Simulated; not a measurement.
# ZnS (F-43m): phonons and vibrational spectra, part 2 of 2

Aim: the vibrations of ZnS (F-43m), their spectra, and whether the structure is stable.

DFT PBE, scalar-relativistic, plane waves, PAW.

So far: Set-up; Relaxation. The relaxed cell has a = 5.443 Å (conventional setting).

The database entry behind the starting cell differs from later determinations by our own check (about 0.1 % short), so it need not match the best structure at ambient conditions.

## 3. Relaxing to small forces for the phonons

Phonons need a cell at rest on their own settings, so the relaxation is repeated with tight tolerances on forces and stress, using the mesh and the filling of the phonon run that follows.

Contents of input.yaml:

```yaml
crystal:
  lattice:
    - [0.0, 2.7214990183, 2.7214990183]
    - [2.7214990183, 0.0, 2.7214990183]
    - [2.7214990183, 2.7214990183, 0.0]
  atoms:
    - { symbol: Zn, position: [0.25, 0.25, 0.25] }
    - { symbol: S, position: [0.0, 0.0, 0.0] }
kpoints:
  mp_grid: { grid: [8, 8, 8] }
hamiltonian:
  xc: pbe
scf:
  occupations: { method: fixed }
output:
  forces: true
  stress: true
  eigenvalues: true
relax:
  adjacent_minimum: "off"
  f_tol: 0.001
  max_steps: 60
  cell: { stress_tol: 0.01 }
```

On the command line:

```sh
> dft run input.yaml --threads 4 --pin off --max-ram 7168MiB --backend cpu --events-out ev --progress --plain --runs-dir out
```

Numbers of over 12 decimals in the logs are rounded to 6 here.

Output:

```text
[...]
Crystal: 2 atoms, lattice volume = 40.314 Å³
Basis set: ecut = 420 eV, 749 PW (Γ), exchange–correlation on 54×54×54 points (8 copies of the dense FFT grid, shifted against one another)
Bands: 13, of which v1, the nominal top of the filled ones, is band 9 counted from 1 (8 counted from 0)
Symmetry: 24 space group operations
[...]
k-points: 29 of 512 (time reversal used)
[...]
k-point 28: bands = [... 5 lower, 0.1066, 1.0213, 2.8621, 2.8764, 11.2009, 11.4308, 13.3102, 13.7090]
--- Relaxed structure (3 steps of the walk, 3 accepted, 1 SCFs on fresh bases) ---
[...]
cell:  # Å, volume = 40.3275 Å³
    - [0, 2.721804, 2.721804]
    - [2.721804, 0, 2.721804]
    - [2.721804, 2.721804, 0]
  atoms:
    - { symbol: Zn, position: [0.25, 0.25, 0.25] }
    - { symbol: S, position: [0, 0, 0] }
[key lines of the parts left out:]
SCF converged after 5 iterations
Free energy (F): -4222.734173 eV
Fermi energy:    5.505490 eV
P = ⅓ Tr σ = 0.0001 GPa (0.001 kbar)
```

Elapsed: 1.7 s, on 4 threads of Arm Neoverse V2, shared host; peak memory 0.32 GiB.

Little changed from the start: no atom moved by 0.005 Å and no cell edge by 0.1 %.

Numbers from this step:

| Property | Result |
| --- | --- |
| pressure | 1.47e-4 GPa |
| gap on the k-mesh | 2.015 eV |
| direct gap on mesh | 2.015 eV |

The forces vanish by symmetry and the pressure is 0.000 GPa, within the tolerances set. The cell now holds 20.16 Å³/atom.

## 4. Linear response at the zone centre

The zone centre is the only wavevector solved here; it holds the modes that light can see, as far as symmetry allows. No field response is asked.

input.yaml, the sections that differ from step 3:

```yaml
crystal:
  lattice:
    - [0.0, 2.7218044894, 2.7218044894]
    - [2.7218044894, 0.0, 2.7218044894]
    - [2.7218044894, 2.7218044894, 0.0]
  atoms:
    - { symbol: Zn, position: [0.25, 0.25, 0.25] }
    - { symbol: S, position: [0.0, 0.0, 0.0] }
output:
  eigenvalues: true
phonons:
  method: dfpt
# kpoints, hamiltonian, scf: as in step 3
# relax: removed
```

Output:

```text
zone centre: on kpoints.mp_grid the ground state, and the responses unless they are solved on pairs of k-points, stand on 59 of the mesh's 512 k-points, reduced under 8 symmetry operations, with k and −k counted as one. Each operation leaves every solved displacement unchanged or reverses it
[...]
Crystal: 2 atoms, lattice volume = 40.327 Å³
Basis set: ecut = 420 eV, 749 PW (Γ), exchange–correlation on 54×54×54 points (8 copies of the dense FFT grid, shifted against one another)
Bands: 13, of which v1, the nominal top of the filled ones, is band 9 counted from 1 (8 counted from 0)
Symmetry: 24 space group operations
k-points: 59 of 512 (irreducible under 8 space group operations, time reversal used)
[...]
SCF iter   1: F=—  HF=-4222.733956 eV  |F-HF|=—  |Δ(HF+E_count)|=         —  Δρ=5.99e-4  dr2=1.98e-4  ethr=1.77e-3  ⟨swp⟩=4.7  Hψ=3998  notcnv=0  defer=112
[...]
SCF iter   7: F=-4222.734173 eV  HF=-4222.734173 eV  |F-HF|=4.00e-11  |Δ(HF+E_count)|=   9.14e-9  Δρ=4.71e-7  dr2=7.42e-11  ethr=1.00e-12  ⟨swp⟩=6.6  Hψ=5200  notcnv=0
SCF 1 converged in 7 iterations: F = -4222.734173 eV  dr2 = 7.42e-11
[...]
DFPT response loops at Γ: preconditioner auto → none (the input reference at scf.mixing.eps_inf says where Resta's filter doesn't serve); β = 0.50; Broyden in place of MSR1
SCF converged after 7 iterations
Free energy (F): -4222.734173 eV
[...]
Internal energy: -4222.734173 eV  (E = F + TS)
E sigma→0 (E₀):  -4222.734173 eV
Fermi energy:    5.505485 eV
[...]
--- Band table (eV; the first three rows and the last of 59) ---
  k-point 0: bands = [... 5 lower, -0.2717, 5.5055, 5.5055, 5.5055, 7.5203, 11.8901, 11.8901, 11.8901]
  k-point 1: bands = [... 5 lower, -0.2733, 4.4051, 5.3638, 5.3638, 8.3434, 11.7841, 12.1351, 12.1351]
  k-point 2: bands = [... 5 lower, -0.2702, 2.7247, 5.0543, 5.0543, 8.9101, 12.3721, 12.4968, 12.4968]
  k-point 58: bands = [... 5 lower, 0.1066, 1.0213, 2.8621, 2.8764, 11.2009, 11.4308, 13.3102, 13.7090]
--- Phonons (Γ-DFPT): 2 representative perturbations + reference, on 59 of 512 k-points (Σ response iterations 6) ---
  k mesh reduced under 8 symmetry operations, with k and −k counted as one. Each operation leaves every solved displacement unchanged or reverses it
  ASR residual: 3.800e-4 → 0.000e0 eV/Å²; symmetrization residual: 5.989e-7 eV/Å²
  ASR residual per site (eV/Å²): 1.29e-4 3.80e-4
  Γ frequencies (cm⁻¹): 0.00 0.00 0.00 260.02 260.02 260.02
  non-analytic LO–TO correction: not included (Born effective charges unavailable; polar crystals: no LO–TO splitting at Γ)
```

Run time: 2.5 s. Hardware: 4 threads; peak memory 0.4 GiB.

This step gave:

| Item | Value |
| --- | --- |
| sum-rule residual before enforcement | 3.80e-4 eV/Å² |
| point group | -43m |
| highest optical mode at the zone centre (no LO-TO term) | 260.0 cm⁻¹ |
| lowest optical zone-centre mode | 260.0 cm⁻¹ |

Without the LO-TO term. Patterns of degenerate modes are one choice out of their space. Modes at Γ, with each element's share of the kinetic energy:

```tsv
mode	frequency (cm⁻¹)	symmetry	Zn %	S %
1	0.0	acoustic	67	33
2	0.0	acoustic	67	33
3	0.0	acoustic	67	33
4	260.0	T2	33	67
5	260.0	T2	33	67
6	260.0	T2	33	67
```

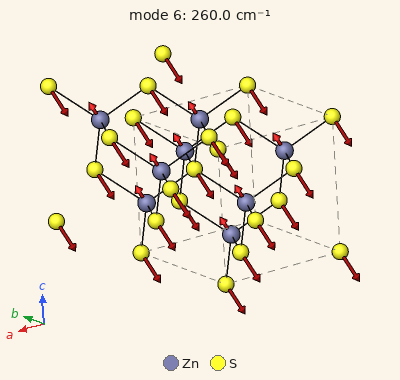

Displacement patterns of mode 6 at Γ; arrows are exaggerated. Bonds to atoms that aren't drawn are left out. 1×2×1 conventional cells are drawn. Some periodic images of atoms are drawn too.

Before it was imposed, the acoustic sum rule was missed by 3.8e-4 eV/Å². Small misses are needed for a sound result but don't prove that mesh and cutoff are converged. The lowest optical mode is real, 260 cm⁻¹.

## 5. Summary of results

```
space group after relaxation (within 0.01 Å)            : F-43m
volume per atom                                         : 20.2 Å³
gap on the k-mesh                                       : 2.01 eV
highest optical mode at the zone centre (no LO-TO term) : 260 cm⁻¹
lowest optical zone-centre mode                         : 260 cm⁻¹
imaginary modes at Γ (the only wavevector solved)       : none
```

**Reading.** The structure is stable against zone-centre distortions, since no mode there is imaginary; other wavevectors were not solved, so zone-boundary instabilities are untested. Without the field, the optical modes at Γ form one degenerate level at 260 cm⁻¹. No dispersion was computed. The highest mode in this list at Γ, 260.0 cm⁻¹, has its largest share on S (67 % of the kinetic energy). These are harmonic frequencies at zero temperature: anharmonic shifts, linewidths and thermal expansion are left out.

Calculation against experiment:

| quantity | measured | PBE, PAW |
| --- | --- | --- |
| lattice constant a (Å) | 5.411 | 5.444 (+0.6 %) |
| band gap (direct gap) (eV) | 3.85 | 2.01 (-1.84 eV) |

Measured values from pmc:11595366 (2024) and arxiv:0911.5022 (2009).

How well it matches: The lattice constant a is off by +0.6 %: good agreement. The band gap is off by -1.84 eV: a clear miss. Local and semilocal functionals usually give gaps below the measured ones. Zero-point and thermal motion shift the measured gap. The grades are ours: good and fair within 0.7 and 1.5 % for the lattice constant a. For lattice constants the calculation has a static lattice, without zero-point motion or thermal expansion. As a rule both would widen the computed cell, so the excess over experiment is if anything larger than shown.

[Logs are printed without paths, hosts, clocks, repeated set-up lines and the standing remarks that a program may print on its own settings, such as how far it seeks lower states.]

[Hosts, paths, dates, database ids (printed as entryN), source tags and the programs' standing remarks are cut or masked in the printed files.]
